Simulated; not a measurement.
## Geometry relaxation of CuTe (part 1 of 3)

- system: CuTe (4 atoms in the cell)
- method: DFT PBE, scalar-relativistic, plane waves, PAW, spin-polarised

The structure derives from an entry of the Crystallography Open Database.

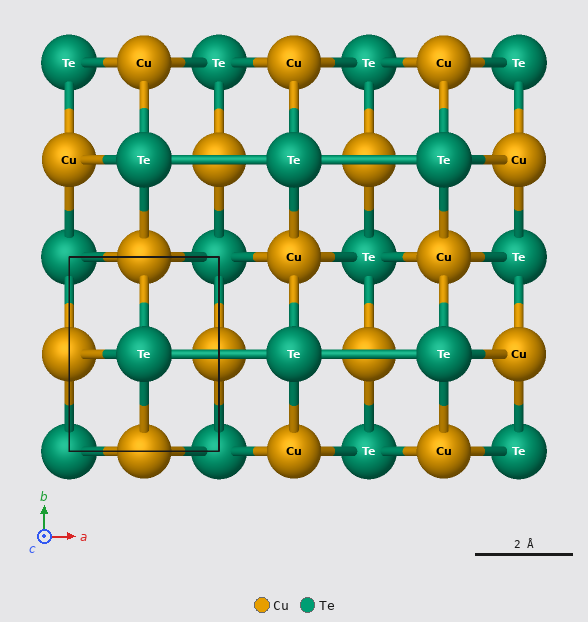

**Figure 1.** The starting structure (ball-and-stick view of the cell of the calculation, repeated 3 × 2 × 1, along the c axis). An atom can appear more than once, as a periodic image.

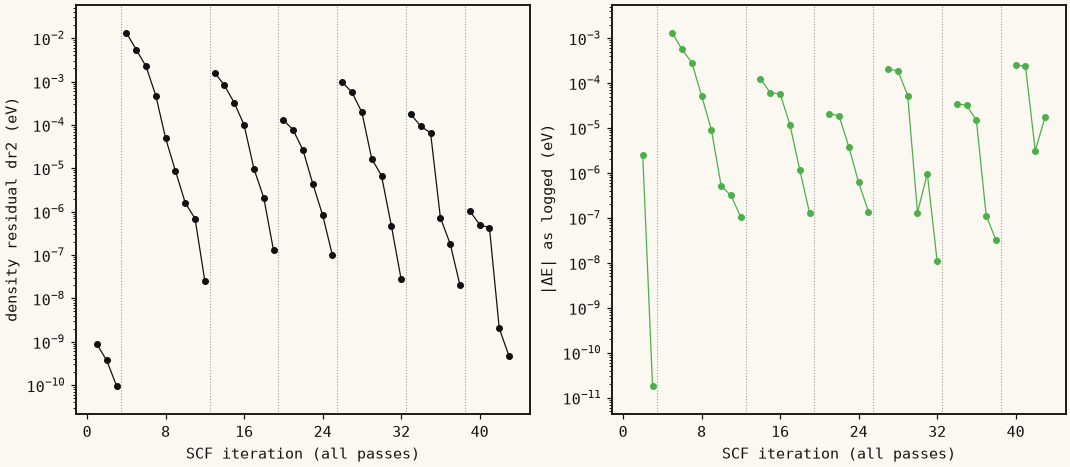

**Figure 2.** Convergence of the self-consistent field: density residual dr2 and size of the energy change against the SCF iteration. The dotted lines part the SCF passes of the relaxation: geometry steps, rejected trials and re-solves on a re-selected basis. The 7 passes take 3 to 9 iterations each, 43 in all.

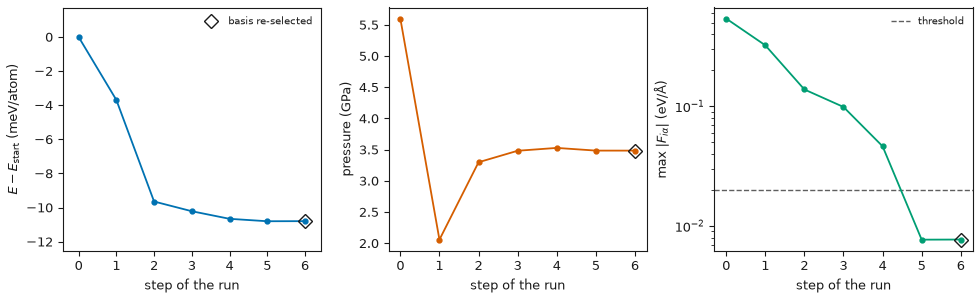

**Figure 3.** Progress of the relaxation, step by step (the first geometry is step 0 here and step 1 in the log).

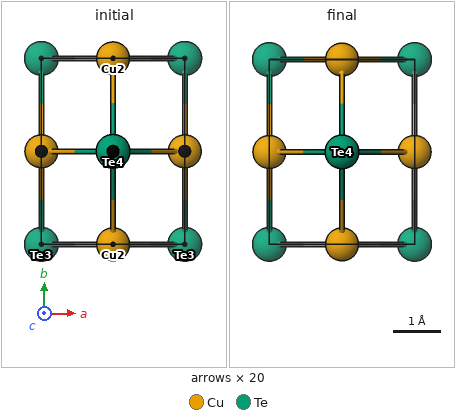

**Figure 4.** Before (left) and after (right) the relaxation, at one scale (ball-and-stick view of the cell of the calculation, along the c axis). The black arrows give the displacements (without the part carried along by the change of the cell), magnified 20 times. The largest moves relative to the cell, 0.060 Å, are those of Te3 and Te4. Largest moves by element: Te 0.060 Å, Cu 0.047 Å. The drawn cell changes at constant volume: a 3.100 → 3.140 Å (+1.3 %), b 4.020 → 3.995 Å (−0.6 %), c 6.860 → 6.816 Å (−0.6 %). Among the contacts that change: Cu1–Te3 2.538 → 2.589 Å, Te3–Te3 3.100 → 3.140 Å, Cu1–Te4 2.732 → 2.742 Å. Among the angles that change: Te3–Cu1–Te3 104.7° → 101.0°, Cu1–Te3–Cu1 104.7° → 101.0°. The space group stays Pmmn (No. 59). After 5 geometry steps the energy has fallen by 10.8 meV per atom. Largest force component: 0.54 eV/Å at the start, 0.0077 eV/Å at the end. Pressure: 5.60 GPa at the start and 3.48 GPa at the end. A last SCF at the same geometry on a re-selected plane-wave basis shifts the energy by +0.0 meV per atom. (Atoms are counted from 1 in the order of the input.)

These pictures come from the run below.

### The input
```yaml
crystal:
  lattice:
    - [3.0999997583, 0.0, 0.0]
    - [0.0, 4.0199996865, 0.0]
    - [0.0, 0.0, 6.859999465]
  atoms:
    - { symbol: Cu, position: [0.0, 0.5, 0.449], spin: 0.05 }
    - { symbol: Cu, position: [0.5, 0.0, 0.551], spin: 0.05 }
    - { symbol: Te, position: [0.0, 0.0, 0.223] }
    - { symbol: Te, position: [0.5, 0.5, 0.777] }
basis:
  ecutwfc: 420
  ecutrho_ratio: 4
kpoints:
  mp_grid: { grid: [12, 8, 6] }
hamiltonian:
  xc: pbe
scf:
  occupations: { method: gaussian, width: 0.05 }
  lower_state_search: "off"
output:
  forces: true
  stress: true
  eigenvalues: true
  populations: true
magnetization:
  spin_polarized: true
relax:
  f_tol: 0.02
  max_steps: 40
  cell: { stress_tol: 0.2, fix: [volume] }
checkpoint:
  read: start.run
  write: ck
  compress: false
  write_wavefunctions: false
  write_every: 100000
```

Launch command:
```bash
dft run input.yaml --threads 4 --pin off --max-ram 9216MiB --backend cpu --events-out ev --progress --plain --runs-dir out
```

### Output
```
Warning: checkpoint.read: spin seed differs: saved fd2eb2c3a313…, current 0d2f6392dab1…; the loaded state replaces the seed-built initial guess (but the starting_ns of a DFT+U solve that opens without the state's occupation matrices), so the run may converge into the producing seed's basin, or, where the symmetry group that follows from this deck's starting moments and starting_ns does not hold the saved magnetisation, lose that magnetisation at its first build. Where atoms have moved since the state was saved, this difference can also decide whether moments are moved with them. A self-consistent run of this deck without the state starts from its starting moments and, under a DFT+U term, its starting_ns
Engine: dft, aarch64-unknown-linux-gnu
Pseudopotentials: kind: paw
Pseudopotential: Cu, paw, valence charge 19, recommended cutoff 420 eV (normal), Cu.paw
Pseudopotential: Te, paw, valence charge 16, recommended cutoff 420 eV (normal), Te.paw
Functional definition: PBE
  parameter kappa = 0.804
  parameter beta = 0.06672455060314922
  exchange = pbe_x(kappa = kappa, mu = beta*pi^2/3)
  correlation = pbe_c(beta = beta)
Crystal: 4 atoms, lattice volume = 85.489 Å³
Basis set: ecut = 420 eV, 1697 PW (Γ), exchange–correlation on 48×54×96 points (8 copies of the dense FFT grid, shifted against one another)
Bands: 43, of which v1, the nominal top of the filled ones, is band 35 counted from 1 (34 counted from 0)
Symmetry: 8 space group operations
Space group: Pmmn (ITA 59), of the structure as read, at distance tolerance 4.4e-5 Å
Magnetic group: BNS 59.405 (UNI 503), of the structure as read, at distance tolerance 4.4e-5 Å
k-points: 140 of 576
Non-local potential: Cu, projectors of the file, l = 0: 3, l = 1: 2, l = 2: 3, l = 3: 1
Non-local potential: Te, projectors of the file, l = 0: 2, l = 1: 2, l = 2: 2, l = 3: 2
PAW form: soft (Blöchl's): semilocal exchange-correlation on the pseudo side does not see the compensation charge
PAW one-centre angular grid: Cu, 590 points (default); XC on 64 Gauss nodes
PAW one-centre angular grid: Te, 590 points (default); XC on 64 Gauss nodes
Initial density: read from a saved state, or passed on in memory by an earlier SCF of this step, an earlier step, the calling program or the single point that the run made first
Stability of the state it starts from, as read at its close in the collinear treatment: not read negative (Ritz values of 1 − χ₀K, real part plus size of imaginary part, from 0.65 to 0.80, by its mixing steps under the symmetry group of the SCF that read it); its run was given moments
Starting moments: Σ|m| = 0.1 μB on 2 of 4 sites; this step starts from the density that it was given
Initial wavefunctions: pseudopotential atomic-orbital guess
Functional: x = pbe(κ = 0.804, μ = 0.2195149727645171), c = pbe(β = 0.06672455060314922)
iter 1 solved again at ethr=1.89e-7 eV; its pass at ethr=3.10e-3 eV (dr2=1.33e-4 eV) is discarded
SCF iter   1: F=—  HF=-27210.371583 eV  |F-HF|=—  |Δ(HF+E_count)|=         —  Δρ=3.33e-7 (↑3.33e-7 ↓3.19e-7)  dr2=8.79e-10  dr2_m=7.42e-12  M=-0.000 μB ∫|m|=0.000 μB  β_m=0.30  ethr=1.89e-7  ⟨swp⟩=3.3  Hψ=81804  notcnv=0
eigensolver tolerance schedule: the retry pair's looser diagonalisation over-reported the residual by 150788.18 of it (diagonalisation noise at an unbounded share of the residual, at the tolerance the schedule requests for it); recorded, not acted on — ethr = c·dr2/N_el stays at c = 1.0e-1
preconditioner: auto → Kerker (q_TF=auto, 2.639 Å⁻¹)  [metal: Δε(μ)=0.007 eV  Ē_g=9.312 eV  σ=0.050 eV  W_gap=0.08  n_scr=24 (ndim 8)  ℏωp=23.4 eV  f_vac=0.060  D(μ)=1.28/eV (n_scr^D=4)]
spin=Collinear: Kerker preconditioning applied to the charge; magnetization (m = ρ↑ − ρ↓) channel mixes plain (no charge-response kernel on spin).
SCF iter   2: F=—  HF=-27210.371585 eV  |F-HF|=—  |Δ(HF+E_count)|=   2.54e-6  Δρ=4.09e-7 (↑3.44e-7 ↓4.09e-7)  dr2=3.70e-10  dr2_m=4.73e-12  M=-0.000 μB ∫|m|=0.000 μB  β_m=0.32  ethr=1.26e-12  ⟨swp⟩=7.2  Hψ=51489  notcnv=0
SCF iter   3: F=-27210.371585 eV  HF=-27210.371585 eV  |F-HF|=5.46e-11  |Δ(HF+E_count)|=  1.82e-11  Δρ=1.59e-7 (↑1.58e-7 ↓1.59e-7)  dr2=9.59e-11  dr2_m=3.11e-12  M=-0.000 μB ∫|m|=0.000 μB  ethr=1.00e-12  ⟨swp⟩=1.0  Hψ=27402  notcnv=0
WARN: the starting moments were not kept: the SCF closed with an absolute magnetisation of 3.3e-6 μB, where they sum to 0.1 μB in size (2 sites). That is at most 0.1 of that sum. Measured as dr2_m measures the in/out step, that magnetisation stands 1.2e-12 eV from none, at or under the dr2_threshold of 1.0e-7 eV: it is no larger than a step whose dr2_m would equal this threshold. The system may hold no moment; this SCF shows only that its start led to no more than that. This SCF took its magnetisation from a saved state (the deck's checkpoint.read, a session's seed or a resume), or from the single point or search that the run made first, and not from the starting moments. Where the run's atoms have moved since that state, how it is taken is a key of its own (checkpoint.density_extrapolation: follow_atoms, where typed, takes the whole of its magnetisation to them with its atoms, but for some exceptions; the density_extrapolation keyword of a session's seed is the same key). To be rid of a resumed run's state, run its deck in a fresh run directory. To be rid of the state of a single point that the run made first, give starting moments in the input or, where a deck that gives them still makes one, type scf.lower_state_search: off. To try another start, run it without that state.
SCF 1 converged in 3 iterations: F = -27210.371585 eV  dr2 = 9.59e-11
  greatest PAW one-centre occupation: 1.000 electrons in one spin orbital (limit 2), on the Cu atom at site 1 (counted from 0), in its partial waves of l = 0
relax step   1: F+E_penalty+E_count = -27210.37158509 eV  Δ(F+E_penalty+E_count) = +0.000e0 eV  max|allowed force component| = 5.434e-1 eV/Å  Δτ_max = 0.0000 Å  P = +5.601 GPa  Ω = 85.489 Å³  fix = [volume]  reactions: volume +5.601 GPa  (3 SCF iters, dr2 threshold 1.00e-7 eV, accepted)
Initial density: handed on by an earlier stage of this run
Initial wavefunctions: those handed on with the density
iter 1 solved again at ethr=1.86e-5 eV; its pass at ethr=3.10e-3 eV (dr2=1.30e-2 eV) is discarded
SCF iter   1: F=—  HF=-27210.388557 eV  |F-HF|=—  |Δ(HF+E_count)|=         —  Δρ=2.72e-3 (↑2.72e-3 ↓2.56e-3)  dr2=1.33e-2  dr2_m=4.08e-5  M=0.000 μB ∫|m|=0.000 μB  β_m=0.30  ethr=1.86e-5  ⟨swp⟩=2.0  Hψ=69250  notcnv=0
preconditioner: auto → Kerker (q_TF=auto, 2.639 Å⁻¹)  [metal: Δε(μ)=0.024 eV  Ē_g=9.105 eV  σ=0.050 eV  W_gap=0.26  n_scr=24 (ndim 8)  ℏωp=23.4 eV  f_vac=0.027  D(μ)=1.44/eV (n_scr^D=4)]
spin=Collinear: Kerker preconditioning applied to the charge; magnetization (m = ρ↑ − ρ↓) channel mixes plain (no charge-response kernel on spin).
SCF iter   2: F=—  HF=-27210.387250 eV  |F-HF|=—  |Δ(HF+E_count)|=   1.31e-3  Δρ=1.79e-3 (↑1.79e-3 ↓1.66e-3)  dr2=5.47e-3  dr2_m=2.00e-5  M=0.000 μB ∫|m|=0.000 μB  β_m=0.46  ethr=1.86e-5  ⟨swp⟩=1.2  Hψ=12098  notcnv=0
SCF iter   3: F=—  HF=-27210.386691 eV  |F-HF|=—  |Δ(HF+E_count)|=   5.59e-4  Δρ=1.08e-3 (↑1.08e-3 ↓1.05e-3)  dr2=2.24e-3  dr2_m=3.29e-6  M=0.000 μB ∫|m|=0.000 μB  β_m=0.50  ethr=7.82e-6  ⟨swp⟩=2.8  Hψ=20141  notcnv=0
SCF iter   4: F=—  HF=-27210.386407 eV  |F-HF|=—  |Δ(HF+E_count)|=   2.84e-4  Δρ=3.20e-4 (↑3.20e-4 ↓3.16e-4)  dr2=4.75e-4  dr2_m=1.05e-7  M=0.000 μB ∫|m|=0.000 μB  β_m=0.66  ethr=3.20e-6  ⟨swp⟩=2.1  Hψ=16755  notcnv=0
SCF iter   5: F=—  HF=-27210.386355 eV  |F-HF|=—  |Δ(HF+E_count)|=   5.23e-5  Δρ=6.43e-5 (↑6.43e-5 ↓6.40e-5)  dr2=4.91e-5  dr2_m=1.56e-9  M=0.000 μB ∫|m|=0.000 μB  β_m=0.79  ethr=6.79e-7  ⟨swp⟩=1.1  Hψ=12066  notcnv=0
SCF iter   6: F=—  HF=-27210.386346 eV  |F-HF|=—  |Δ(HF+E_count)|=   8.98e-6  Δρ=2.87e-5 (↑2.87e-5 ↓2.85e-5)  dr2=8.72e-6  dr2_m=3.07e-10  M=0.000 μB ∫|m|=0.000 μB  β_m=0.90  ethr=7.01e-8  ⟨swp⟩=2.0  Hψ=15017  notcnv=0
SCF iter   7: F=—  HF=-27210.386346 eV  |F-HF|=—  |Δ(HF+E_count)|=   5.05e-7  Δρ=2.44e-5 (↑2.44e-5 ↓2.43e-5)  dr2=1.60e-6  dr2_m=2.35e-12  M=-0.000 μB ∫|m|=0.000 μB  β_m=0.81  ethr=1.25e-8  ⟨swp⟩=2.0  Hψ=16100  notcnv=0
SCF iter   8: F=—  HF=-27210.386346 eV  |F-HF|=—  |Δ(HF+E_count)|=   3.15e-7  Δρ=1.57e-5 (↑1.57e-5 ↓1.57e-5)  dr2=6.90e-7  dr2_m=5.35e-12  M=-0.000 μB ∫|m|=0.000 μB  β_m=0.90  ethr=5.71e-10  ⟨swp⟩=6.6  Hψ=52659  notcnv=0
SCF iter   9: F=-27210.386346 eV  HF=-27210.386346 eV  |F-HF|=3.52e-9  |Δ(HF+E_count)|=   1.02e-7  Δρ=2.28e-6 (↑2.27e-6 ↓2.28e-6)  dr2=2.49e-8  dr2_m=1.51e-12  M=-0.000 μB ∫|m|=0.000 μB  ethr=5.71e-10  ⟨swp⟩=4.9  Hψ=41052  notcnv=0
the starting moments were not kept: the SCF closed with an absolute magnetisation of 1.6e-7 μB, where they sum to 0.1 μB in size (2 sites). That is at most 0.1 of that sum. Measured as dr2_m measures the in/out step, that magnetisation stands 1.5e-15 eV from none, at or under the dr2_threshold of 4.0e-7 eV: it is no larger than a step whose dr2_m would equal this threshold.
SCF 2 converged in 9 iterations: F = -27210.386346 eV  dr2 = 2.49e-8
relax step   2: F+E_penalty+E_count = -27210.38634599 eV  Δ(F+E_penalty+E_count) = -1.476e-2 eV  max|allowed force component| = 3.248e-1 eV/Å  Δτ_max = 0.1123 Å  P = +2.058 GPa  Ω = 85.489 Å³  energy of the carried Pulay correction = +3.967e-17 eV  fix = [volume]  reactions: volume +2.058 GPa  (9 SCF iters, dr2 threshold 4.00e-7 eV, accepted)
Basis set: ecut = 420 eV, 1689 PW (Γ), exchange–correlation on 48×54×96 points (8 copies of the dense FFT grid, shifted against one another)
iter 1 solved again at ethr=2.32e-6 eV; its pass at ethr=3.10e-3 eV (dr2=1.62e-3 eV) is discarded
SCF iter   1: F=—  HF=-27210.410415 eV  |F-HF|=—  |Δ(HF+E_count)|=         —  Δρ=9.60e-4 (↑9.60e-4 ↓9.37e-4)  dr2=1.61e-3  dr2_m=1.62e-6  M=-0.000 μB ∫|m|=0.000 μB  β_m=0.30  ethr=2.32e-6  ⟨swp⟩=2.1  Hψ=67930  notcnv=0
preconditioner: auto → Kerker (q_TF=auto, 2.639 Å⁻¹)  [metal: Δε(μ)=0.040 eV  Ē_g=9.170 eV  σ=0.050 eV  W_gap=0.38  n_scr=24 (ndim 8)  ℏωp=23.4 eV  f_vac=0.039  D(μ)=1.19/eV (n_scr^D=4)]
spin=Collinear: Kerker preconditioning applied to the charge; magnetization (m = ρ↑ − ρ↓) channel mixes plain (no charge-response kernel on spin).
SCF iter   2: F=—  HF=-27210.410290 eV  |F-HF|=—  |Δ(HF+E_count)|=   1.25e-4  Δρ=6.62e-4 (↑6.62e-4 ↓6.45e-4)  dr2=8.10e-4  dr2_m=8.09e-7  M=-0.000 μB ∫|m|=0.000 μB  β_m=0.53  ethr=2.30e-6  ⟨swp⟩=1.0  Hψ=12040  notcnv=0
SCF iter   3: F=—  HF=-27210.410229 eV  |F-HF|=—  |Δ(HF+E_count)|=   6.03e-5  Δρ=4.07e-4 (↑4.07e-4 ↓4.05e-4)  dr2=3.22e-4  dr2_m=8.01e-8  M=-0.000 μB ∫|m|=0.000 μB  β_m=0.53  ethr=1.16e-6  ⟨swp⟩=2.3  Hψ=17178  notcnv=0
SCF iter   4: F=—  HF=-27210.410172 eV  |F-HF|=—  |Δ(HF+E_count)|=   5.73e-5  Δρ=1.32e-4 (↑1.32e-4 ↓1.31e-4)  dr2=9.89e-5  dr2_m=7.35e-9  M=-0.000 μB ∫|m|=0.000 μB  β_m=0.62  ethr=4.59e-7  ⟨swp⟩=2.4  Hψ=18500  notcnv=0
SCF iter   5: F=—  HF=-27210.410160 eV  |F-HF|=—  |Δ(HF+E_count)|=   1.18e-5  Δρ=3.43e-5 (↑3.43e-5 ↓3.43e-5)  dr2=9.74e-6  dr2_m=1.06e-10  M=-0.000 μB ∫|m|=0.000 μB  β_m=0.81  ethr=1.41e-7  ⟨swp⟩=1.7  Hψ=12989  notcnv=0
SCF iter   6: F=—  HF=-27210.410159 eV  |F-HF|=—  |Δ(HF+E_count)|=   1.17e-6  Δρ=1.19e-5 (↑1.18e-5 ↓1.19e-5)  dr2=2.09e-6  dr2_m=1.24e-11  M=0.000 μB ∫|m|=0.000 μB  β_m=0.90  ethr=1.39e-8  ⟨swp⟩=2.0  Hψ=15645  notcnv=0
SCF iter   7: F=-27210.410159 eV  HF=-27210.410159 eV  |F-HF|=2.32e-8  |Δ(HF+E_count)|=   1.28e-7  Δρ=4.41e-6 (↑4.41e-6 ↓4.40e-6)  dr2=1.27e-7  dr2_m=3.47e-13  M=-0.000 μB ∫|m|=0.000 μB  ethr=5.71e-10  ⟨swp⟩=2.9  Hψ=43869  notcnv=0
the starting moments were not kept: the SCF closed with an absolute magnetisation of 2.8e-7 μB, where they sum to 0.1 μB in size (2 sites). That is at most 0.1 of that sum. Measured as dr2_m measures the in/out step, that magnetisation stands 1.1e-14 eV from none, at or under the dr2_threshold of 4.0e-7 eV: it is no larger than a step whose dr2_m would equal this threshold.
SCF 3 converged in 7 iterations: F = -27210.410159 eV  dr2 = 1.27e-7
relax step   3: F+E_penalty+E_count = -27210.41015893 eV  Δ(F+E_penalty+E_count) = -2.381e-2 eV  max|allowed force component| = 1.387e-1 eV/Å  Δτ_max = 0.0455 Å  P = +3.298 GPa  Ω = 85.489 Å³  energy of the carried Pulay correction = -1.487e-17 eV  fix = [volume]  reactions: volume +3.298 GPa  (7 SCF iters, dr2 threshold 4.00e-7 eV, accepted)
iter 1 solved again at ethr=2.27e-7 eV; its pass at ethr=3.10e-3 eV (dr2=1.59e-4 eV) is discarded
```

Timing: the PBE fixed-volume relaxation behind this (4 atoms in its input) needed 1.8 min (wall time) on 4 threads of Arm Neoverse V1, with a peak memory of 0.94 GiB. The host was shared with other jobs. The program was a development build.
